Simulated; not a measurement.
**Collinear magnetic orders of LaCrAsO**

Does LaCrAsO prefer parallel or opposed moments?

Main program and level: unnamed code; PBEsol; plane-wave spin-polarised DFT, collinear, default PAW files, self-consistent single point.

## 1. Set-up

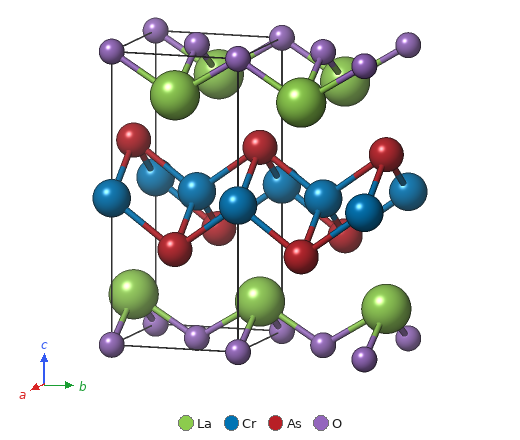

The starting structure, seen from a free direction (lanthanum green, chromium blue, arsenic red, oxygen purple). 1×2×1 cells are drawn. Some periodic images of atoms are drawn too.

Coordinates:

```cif
data_structure
_symmetry_space_group_name_H-M 'P4/nmm:1'
_symmetry_Int_Tables_number 129
_cell_length_a 4.0412
_cell_length_b 4.0412
_cell_length_c 8.9863
_cell_angle_alpha 90.000
_cell_angle_beta 90.000
_cell_angle_gamma 90.000
_cell_volume 146.76
loop_
_atom_site_label
_atom_site_type_symbol
_atom_site_symmetry_multiplicity
_atom_site_Wyckoff_symbol
_atom_site_fract_x
_atom_site_fract_y
_atom_site_fract_z
_atom_site_occupancy
La1 La 2 c 0.50000 0.00000 0.13650 1
Cr1 Cr 2 b 0.00000 0.00000 0.50000 1
As1 As 2 c 0.50000 0.00000 0.66250 1
O1 O 2 a 0.00000 0.00000 0.00000 1
```

## 2. Order 1, typed as ferro ++

The first start has every moment pointing the same way.

input.yaml reads:

```yaml
crystal:
  lattice:
    - [4.0412, 0.0, 0.0]
    - [0.0, 4.0412, 0.0]
    - [0.0, 0.0, 8.9863]
  atoms:
    - { symbol: La, position: [0.5, 0.0, 0.1365] }
    - { symbol: La, position: [0.0, 0.5, 0.8635] }
    - { symbol: Cr, position: [0.0, 0.0, 0.5], spin: 2.5 }
    - { symbol: Cr, position: [0.5, 0.5, 0.5], spin: 2.5 }
    - { symbol: As, position: [0.5, 0.0, 0.6625] }
    - { symbol: As, position: [0.0, 0.5, 0.3375] }
    - { symbol: O, position: [0.0, 0.0, 0.0] }
    - { symbol: O, position: [0.5, 0.5, 0.0] }
magnetization:
  spin_polarized: true
kpoints:
  mp_grid: { grid: [8, 8, 4] }
hamiltonian:
  xc: pbesol
scf:
  occupations: { method: fermi_dirac, width: 0.15 }
  lower_state_search: "off"
checkpoint:
  write: ground.run
  compress: false
  write_wavefunctions: false
  write_every: 100000
```

The run is started by

```console
dft run input.yaml --threads 4 --pin off --max-ram 8192MiB --backend cpu --events-out ev --progress --plain --runs-dir out
```

Numbers of over 12 decimals in the logs are rounded to 6 here.

Output:

```text
band count auto-derived: 61 (N_el = 92.0; filled up to band 46; 59 by the electrons, moments and atoms)
Engine: dft, aarch64-unknown-linux-gnu
Pseudopotentials: kind: paw
Pseudopotential: La, paw, valence charge 11, recommended cutoff 420 eV (normal), La.paw
Pseudopotential: Cr, paw, valence charge 14, recommended cutoff 420 eV (normal), Cr.paw
Pseudopotential: As, paw, valence charge 15, recommended cutoff 420 eV (normal), As.paw
Pseudopotential: O, paw, valence charge 6, recommended cutoff 420 eV (normal), O.paw
Functional definition: PBEsol
  exchange = pbesol_x
  correlation = pbesol_c
Crystal: 8 atoms, lattice volume = 146.758 Å³
Basis set: ecut = 420 eV, 2887 PW (Γ)
Bands: 61, of which v1, the nominal top of the filled ones, is band 46 counted from 1 (45 counted from 0)
Symmetry: 16 space group operations
Space group: P4/nmm (ITA 129), of the structure as read, at distance tolerance 5.3e-5 Å
Magnetic group: BNS 129.411 (UNI 1071), of the structure as read, at distance tolerance 5.3e-5 Å
k-points: 45 of 256
Non-local potential: La, projectors of the file, l = 0: 3, l = 1: 2, l = 2: 2, l = 3: 3
Non-local potential: Cr, projectors of the file, l = 0: 3, l = 1: 2, l = 2: 3, l = 3: 1
Non-local potential: As, projectors of the file, l = 0: 2, l = 1: 2, l = 2: 3, l = 3: 1
Non-local potential: O, projectors of the file, l = 0: 2, l = 1: 2, l = 2: 1
PAW form: soft (Blöchl's): semilocal exchange-correlation on the pseudo side does not see the compensation charge
PAW frozen core: La, regenerated for the run's functional, and the local potential with it (the file was generated under x = pbe(κ = 0.804, μ = 0.219515), c = pbe(β = 0.066725))
PAW frozen core: Cr, regenerated for the run's functional, and the local potential with it (the file was generated under x = pbe(κ = 0.804, μ = 0.219515), c = pbe(β = 0.066725))
PAW frozen core: As, regenerated for the run's functional, and the local potential with it (the file was generated under x = pbe(κ = 0.804, μ = 0.219515), c = pbe(β = 0.066725))
PAW frozen core: O, regenerated for the run's functional, and the local potential with it (the file was generated under x = pbe(κ = 0.804, μ = 0.219515), c = pbe(β = 0.066725))
PAW one-centre angular grid: La, 590 points (default); XC on 64 Gauss nodes
PAW one-centre angular grid: Cr, 590 points (default); XC on 64 Gauss nodes
PAW one-centre angular grid: As, 590 points (default); XC on 64 Gauss nodes
PAW one-centre angular grid: O, 110 points (default); XC on 64 Gauss nodes
Initial density: superposition of atomic densities (chi_scale 0.1, normalization cell, long waves 39 % of neutral atoms (reshape's long-wave potential 1.39 eV rms, cloud 2.73 Å wide))
Starting moments: Σ|m| = 5 μB on 2 of 8 sites
Initial wavefunctions: pseudopotential atomic-orbital guess
Functional: x = pbesol(κ = 0.804, μ = 0.123457), c = pbesol(β = 0.046)
SCF iter   1: F=—  HF=-29782.884296 eV  |F-HF|=—  |Δ(HF+E_count)|=         —  Δρ=7.17e-2 (↑6.67e-2 ↓7.17e-2)  dr2=7.76e1  dr2_m=9.21e-1  M=3.958 μB ∫|m|=4.342 μB  β_m=0.30  ethr=3.10e-3  ⟨swp⟩=5.4  Hψ=20418  notcnv=0
preconditioner: auto → Kerker (q_TF=auto, 2.524 Å⁻¹)  [metal: Δε(μ)=0.003 eV  Ē_g=9.260 eV  σ=0.150 eV  W_gap=0.00  n_scr=38 (ndim 8)  ℏωp=22.1 eV  f_vac=0.000  D(μ)=7.39/eV (n_scr^D=56)]
spin=Collinear: Kerker preconditioning applied to the charge; magnetization (m = ρ↑ − ρ↓) channel mixes plain (no charge-response kernel on spin).
SCF iter   2: F=—  HF=-29779.712634 eV  |F-HF|=—  |Δ(HF+E_count)|=    3.17e0  Δρ=4.57e-2 (↑4.57e-2 ↓1.99e-2)  dr2=8.51e0  dr2_m=6.43e-1  M=4.028 μB ∫|m|=4.351 μB  β_m=0.30  ethr=3.10e-3  ⟨swp⟩=3.7  Hψ=12360  notcnv=0
SCF iter   3: F=—  HF=-29779.087494 eV  |F-HF|=—  |Δ(HF+E_count)|=   6.25e-1  Δρ=1.69e-2 (↑1.54e-2 ↓1.69e-2)  dr2=7.77e0  dr2_m=1.17e-1  M=4.246 μB ∫|m|=4.668 μB  β_m=0.30  ethr=3.10e-3  ⟨swp⟩=2.6  Hψ=10062  notcnv=0
SCF iter   4: F=—  HF=-29778.565441 eV  |F-HF|=—  |Δ(HF+E_count)|=   5.22e-1  Δρ=1.21e-2 (↑9.68e-3 ↓1.21e-2)  dr2=5.09e0  dr2_m=4.96e-2  M=4.272 μB ∫|m|=4.733 μB  β_m=1.00  ethr=3.10e-3  ⟨swp⟩=2.6  Hψ=6724  notcnv=0
SCF iter   5: F=—  HF=-29777.938080 eV  |F-HF|=—  |Δ(HF+E_count)|=   6.27e-1  Δρ=8.01e-3 (↑8.01e-3 ↓5.88e-3)  dr2=1.06e0  dr2_m=9.71e-3  M=4.355 μB ∫|m|=4.899 μB  β_m=1.00  ethr=3.10e-3  ⟨swp⟩=3.5  Hψ=10275  notcnv=0
SCF iter   6: F=—  HF=-29777.852114 eV  |F-HF|=—  |Δ(HF+E_count)|=   8.60e-2  Δρ=4.89e-3 (↑4.89e-3 ↓4.28e-3)  dr2=5.55e-1  dr2_m=1.19e-3  M=4.394 μB ∫|m|=4.954 μB  β_m=1.00  ethr=1.15e-3  ⟨swp⟩=2.1  Hψ=6141  notcnv=0
SCF iter   7: F=—  HF=-29777.719965 eV  |F-HF|=—  |Δ(HF+E_count)|=   1.32e-1  Δρ=4.61e-3 (↑4.61e-3 ↓3.66e-3)  dr2=1.15e-1  dr2_m=1.18e-3  M=4.372 μB ∫|m|=4.930 μB  β_m=0.30  ethr=6.04e-4  ⟨swp⟩=3.6  Hψ=10785  notcnv=0
Mixer restart at iter 7: flushing history
spin-set hold released at iteration 7 (site moments contracting): the magnetisation degrees of freedom join the quasi-Newton model from the next iteration; the mixer history was flushed
SCF iter   8: F=—  HF=-29777.713066 eV  |F-HF|=—  |Δ(HF+E_count)|=   6.90e-3  Δρ=2.25e-3 (↑2.25e-3 ↓2.19e-3)  dr2=3.69e-2  dr2_m=1.18e-4  M=4.393 μB ∫|m|=4.956 μB  β_m=0.44  ethr=1.25e-4  ⟨swp⟩=2.5  Hψ=9201  notcnv=0
SCF iter   9: F=—  HF=-29777.715446 eV  |F-HF|=—  |Δ(HF+E_count)|=   2.38e-3  Δρ=1.75e-3 (↑1.75e-3 ↓1.29e-3)  dr2=2.45e-2  dr2_m=2.19e-4  M=4.386 μB ∫|m|=4.947 μB  β_m=0.50  ethr=4.01e-5  ⟨swp⟩=2.8  Hψ=8783  notcnv=0
SCF iter  10: F=—  HF=-29777.714478 eV  |F-HF|=—  |Δ(HF+E_count)|=   9.69e-4  Δρ=7.83e-4 (↑7.83e-4 ↓6.15e-4)  dr2=4.11e-3  dr2_m=5.21e-5  M=4.399 μB ∫|m|=4.966 μB  β_m=0.54  ethr=2.67e-5  ⟨swp⟩=2.0  Hψ=5954  notcnv=0
SCF iter  11: F=—  HF=-29777.713884 eV  |F-HF|=—  |Δ(HF+E_count)|=   5.94e-4  Δρ=2.58e-4 (↑2.58e-4 ↓2.48e-4)  dr2=6.80e-4  dr2_m=4.12e-6  M=4.397 μB ∫|m|=4.963 μB  β_m=0.77  ethr=4.47e-6  ⟨swp⟩=2.0  Hψ=7553  notcnv=0
SCF iter  12: F=—  HF=-29777.713877 eV  |F-HF|=—  |Δ(HF+E_count)|=   6.78e-6  Δρ=7.25e-5 (↑7.25e-5 ↓7.01e-5)  dr2=5.47e-5  dr2_m=1.85e-7  M=4.396 μB ∫|m|=4.962 μB  β_m=0.81  ethr=7.39e-7  ⟨swp⟩=2.0  Hψ=7516  notcnv=0
SCF iter  13: F=—  HF=-29777.713887 eV  |F-HF|=—  |Δ(HF+E_count)|=   1.00e-5  Δρ=2.76e-5 (↑2.76e-5 ↓2.72e-5)  dr2=1.92e-5  dr2_m=1.41e-7  M=4.395 μB ∫|m|=4.961 μB  β_m=0.89  ethr=5.95e-8  ⟨swp⟩=2.1  Hψ=7692  notcnv=0
SCF iter  14: F=—  HF=-29777.713885 eV  |F-HF|=—  |Δ(HF+E_count)|=   1.73e-6  Δρ=1.89e-5 (↑1.89e-5 ↓1.68e-5)  dr2=8.30e-6  dr2_m=6.76e-9  M=4.395 μB ∫|m|=4.961 μB  β_m=0.80  ethr=2.09e-8  ⟨swp⟩=2.0  Hψ=8591  notcnv=0
SCF iter  15: F=—  HF=-29777.713884 eV  |F-HF|=—  |Δ(HF+E_count)|=   1.21e-6  Δρ=2.44e-5 (↑2.44e-5 ↓1.30e-5)  dr2=5.56e-6  dr2_m=5.86e-8  M=4.395 μB ∫|m|=4.961 μB  β_m=0.71  ethr=9.03e-9  ⟨swp⟩=2.0  Hψ=8680  notcnv=0
SCF iter  16: F=—  HF=-29777.713884 eV  |F-HF|=—  |Δ(HF+E_count)|=   5.42e-7  Δρ=1.07e-5 (↑1.07e-5 ↓4.83e-6)  dr2=8.52e-7  dr2_m=1.82e-8  M=4.395 μB ∫|m|=4.960 μB  β_m=0.78  ethr=6.04e-9  ⟨swp⟩=1.5  Hψ=5577  notcnv=0
SCF iter  17: F=-29777.713884 eV  HF=-29777.713884 eV  |F-HF|=1.39e-8  |Δ(HF+E_count)|=   4.37e-8  Δρ=2.25e-6 (↑1.84e-6 ↓2.25e-6)  dr2=3.65e-8  dr2_m=2.71e-10  M=4.394 μB ∫|m|=4.960 μB  ethr=1.09e-10  ⟨swp⟩=2.0  Hψ=15047  notcnv=0
SCF 1 converged in 17 iterations: F = -29777.713884 eV  dr2 = 3.65e-8
  greatest PAW one-centre occupation: 1.000 electrons in one spin orbital (limit 2), on the Cr atom at site 3 (counted from 0), in its partial waves of l = 0
SCF converged after 17 iterations
Magnetization: 4.3945 μB (48.1972 up, 43.8028 down)
Absolute magnetization: 4.9594 μB (∫|ρ↑−ρ↓|, with the PAW one-centre terms)
Spin contamination: 0.1577 ħ² per cell (⟨S²⟩ above its minimum at these occupations)
Per-site moments (μB) at R_I (Å): [(-0.00390515, 0.975058), (-0.00390515, 0.975058), (2.051834, 1.028377), (2.051834, 1.028377), (-0.075143, 1.028377), (-0.075143, 1.028377), (8.606632432325663e-5, 0.975058), (8.60663243232224e-5, 0.975058)]
Free energy (F): -29777.713884 eV
Harris-Foulkes:  -29777.713884 eV  (|F-HF|=1.39e-8)
Internal energy: -29777.407553 eV  (E = F + TS)
E sigma→0 (E₀):  -29777.560718 eV
Entropy (-TS):   -0.306331 eV (-38.291 meV/atom)
Fermi energy:    12.292482 eV
--- Per-component energies (eV) ---
  E_band       = -897.952758
  E_kinetic    = 1628.188780
  E_local      = -9420.005723  (includes V_loc(G=0)·N_el)
  E_nonlocal   = -876.821050
  E_hartree    = 4496.540060
  E_xc         = -857.232243
  E_vxc        = -995.429612  (∫ρ·V_xc dr)
  E_paw        = -16889.526140  (= ΣΔE_a)
  E_vpaw       = -226.973654  (= ΣTr[D̂ρ^β])
  E_aug_tail   = 0.005473  (compensation charges beyond the density's cutoff)
  E_ewald      = -7861.219160
  E_core_change = 2.662451  (= ΣΔE_core)
  E_smearing   = -0.306331  (= −TS)
  E_closure    = 0.000000  (closes the sum)
  Σ components = -29777.713884   (vs F -29777.713884, Δ=0.00e0)
```

It took 18 s on 4 threads of Arm Neoverse V2, shared host; peak memory 0.93 GiB; 71 s of CPU time.

Site moment by atom:

```
atom  site moment (μB)
 La1              0.00
 La2              0.00
 Cr3              2.05
 Cr4              2.05
 As5             -0.08
 As6             -0.08
  O7              0.00
  O8              0.00
```

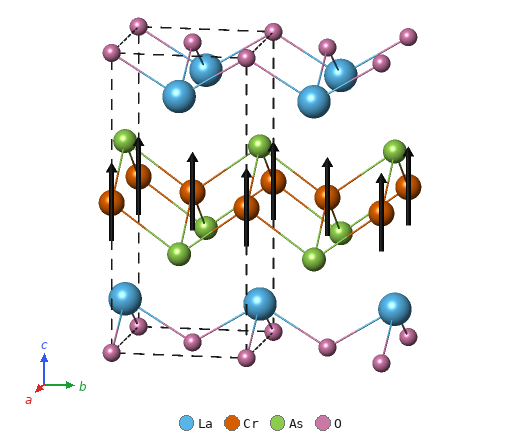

Site moment as arrows, the longest 2.05 μB. Up and down stand for the sign. Arrows give size and sign along the axis of quantisation, drawn up and down the page. 1×2×1 cells are drawn. Some periodic images of atoms are drawn too.

The run ends ferromagnetic, with moments up to 2.05 μB.

## 3. Order 2, typed as antiferro +−

Opposed moments come next; the k mesh has the same density, so that energies compare.

input.yaml: that of step 2 with these lines changed.

```diff
@@ -9,3 +9,3 @@
     - { symbol: Cr, position: [0.0, 0.0, 0.5], spin: 2.5 }
-    - { symbol: Cr, position: [0.5, 0.5, 0.5], spin: 2.5 }
+    - { symbol: Cr, position: [0.5, 0.5, 0.5], spin: -2.5 }
     - { symbol: As, position: [0.5, 0.0, 0.6625] }
```

Output:

```text
[...]
Crystal: 8 atoms, lattice volume = 146.758 Å³
Basis set: ecut = 420 eV, 2887 PW (Γ)
Bands: 61, of which v1, the nominal top of the filled ones, is band 46 counted from 1 (45 counted from 0)
Symmetry: 8 space group operations
[...]
k-points: 45 of 256 (time reversal used)
[...]
Starting moments: Σ|m| = 5 μB on 2 of 8 sites
Starting magnetic order: antiferromagnet; an inversion exchanges its spin sublattices: spin-degenerate at every k-point
[...]
SCF iter   1: F=—  HF=-29783.069688 eV  |F-HF|=—  |Δ(HF+E_count)|=         —  Δρ=6.77e-2 (↑6.77e-2 ↓6.77e-2)  dr2=8.21e1  dr2_m=3.92e-1  M=-0.000 μB ∫|m|=4.954 μB  β_m=0.30  ethr=3.10e-3  ⟨swp⟩=5.3  Hψ=20617  notcnv=0
[...]
SCF iter  22: F=-29777.945599 eV  HF=-29777.945599 eV  |F-HF|=2.97e-8  |Δ(HF+E_count)|=   1.21e-8  Δρ=1.99e-6 (↑1.42e-6 ↓1.99e-6)  dr2=3.31e-8  dr2_m=1.35e-9  M=-0.000 μB ∫|m|=5.665 μB  ethr=1.09e-10  ⟨swp⟩=2.0  Hψ=9947  notcnv=0
SCF 1 converged in 22 iterations: F = -29777.945599 eV  dr2 = 3.31e-8
[...]
SCF converged after 22 iterations
Magnetization: -0.0000 μB (46.0000 up, 46.0000 down)
Absolute magnetization: 5.6751 μB (∫|ρ↑−ρ↓|, with the PAW one-centre terms)
[...]
Per-site moments (μB) at R_I (Å): [(6.257516655530429e-8, 0.975058), (6.257516666934257e-8, 0.975058), (2.364325, 1.028377), (-2.364327, 1.028377), (4.520099869984979e-7, 1.028377), (4.5200998732730654e-7, 1.028377), (-0.00784648, 0.975058), (0.00784627, 0.975058)]
Free energy (F): -29777.945599 eV
[...]
Internal energy: -29777.677274 eV  (E = F + TS)
E sigma→0 (E₀):  -29777.811437 eV
Entropy (-TS):   -0.268325 eV (-33.541 meV/atom)
Fermi energy:    12.105480 eV
[...]
```

It took 38 s on 4 threads; peak memory 0.89 GiB; 2.5 min of CPU time.

Site moment by atom:

```
atom  site moment (μB)
 La1              0.00
 La2              0.00
 Cr3              2.36
 Cr4             -2.36
 As5              0.00
 As6              0.00
  O7             -0.01
  O8              0.01
```

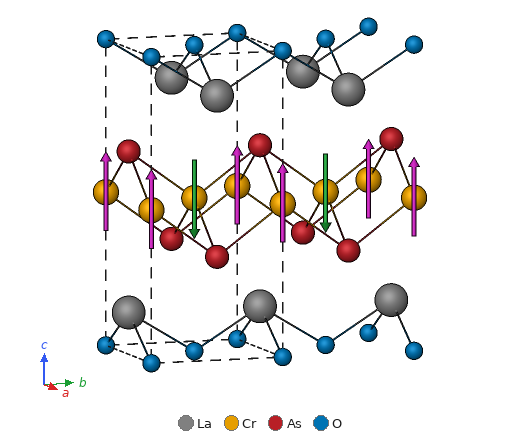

Site moment as arrows, the longest 2.36 μB. Up and down stand for the sign. Arrows give size and sign along the axis of quantisation, drawn up and down the page. The two directions have two colours. 1×2×1 cells are drawn. Some periodic images of atoms are drawn too.

The run ends antiferromagnetic, with moments up to 2.36 μB, 29.0 meV an atom below the first run in free energy.

## 4. Run 3 (antiferro q=(0,1/2,0) +−+−)

Wavevectors q are in fractions of the reciprocal vectors of the first cell as typed.

The cell is doubled to 16 atoms to hold this order.

input.yaml reads:

```yaml
crystal:
  lattice:
    - [4.0412, 0.0, 0.0]
    - [0.0, 8.0824, 0.0]
    - [0.0, 0.0, 8.9863]
  atoms:
    - { symbol: La, position: [0.5, 0.0, 0.1365] }
    - { symbol: La, position: [0.5, 0.5, 0.1365] }
    - { symbol: La, position: [0.0, 0.25, 0.8635] }
    - { symbol: La, position: [0.0, 0.75, 0.8635] }
    - { symbol: Cr, position: [0.0, 0.0, 0.5], spin: 2.5 }
    - { symbol: Cr, position: [0.0, 0.5, 0.5], spin: -2.5 }
    - { symbol: Cr, position: [0.5, 0.25, 0.5], spin: 2.5 }
    - { symbol: Cr, position: [0.5, 0.75, 0.5], spin: -2.5 }
    - { symbol: As, position: [0.5, 0.0, 0.6625] }
    - { symbol: As, position: [0.5, 0.5, 0.6625] }
    - { symbol: As, position: [0.0, 0.25, 0.3375] }
    - { symbol: As, position: [0.0, 0.75, 0.3375] }
    - { symbol: O, position: [0.0, 0.0, 0.0] }
    - { symbol: O, position: [0.0, 0.5, 0.0] }
    - { symbol: O, position: [0.5, 0.25, 0.0] }
    - { symbol: O, position: [0.5, 0.75, 0.0] }
magnetization:
  spin_polarized: true
kpoints:
  mp_grid: { grid: [8, 4, 4] }
hamiltonian:
  xc: pbesol
scf:
  occupations: { method: fermi_dirac, width: 0.15 }
  lower_state_search: "off"
checkpoint:
  write: ground.run
  compress: false
  write_wavefunctions: false
  write_every: 100000
```

Output:

```text
[...]
Crystal: 16 atoms, lattice volume = 293.516 Å³
Basis set: ecut = 420 eV, 5749 PW (Γ)
Bands: 120, of which v1, the nominal top of the filled ones, is band 92 counted from 1 (91 counted from 0)
Symmetry: 4 space group operations
[...]
k-points: 50 of 128
[...]
Starting moments: Σ|m| = 10 μB on 4 of 16 sites
[...]
Free energy (F): -59555.396623 eV
[...]
Internal energy: -59554.696730 eV  (E = F + TS)
E sigma→0 (E₀):  -59555.046676 eV
Entropy (-TS):   -0.699893 eV (-43.743 meV/atom)
Fermi energy:    12.240133 eV
[...]
[key lines of the parts left out:]
SCF converged after 19 iterations
Magnetization: 0.0000 μB (92.0000 up, 92.0000 down)
```

Run time: 48 s. Hardware: 4 threads; peak memory 2.5 GiB; 3.2 min of CPU time.

[end of part 1 of 2]

[Logs and program files are shortened in this print: banners, set-up blocks, solver, clock and traceback lines can be left out without a mark of their own.]

[Logs are printed without paths, hosts, clocks, repeated set-up lines and the standing remarks that a program may print on its own settings, such as how far it seeks lower states.]

[Hosts, paths, dates, database ids (printed as entryN), source tags and the programs' standing remarks are cut or masked in the printed files.]

[Where a cell is said to come from a database of computed structures, the database is the Materials Project.]
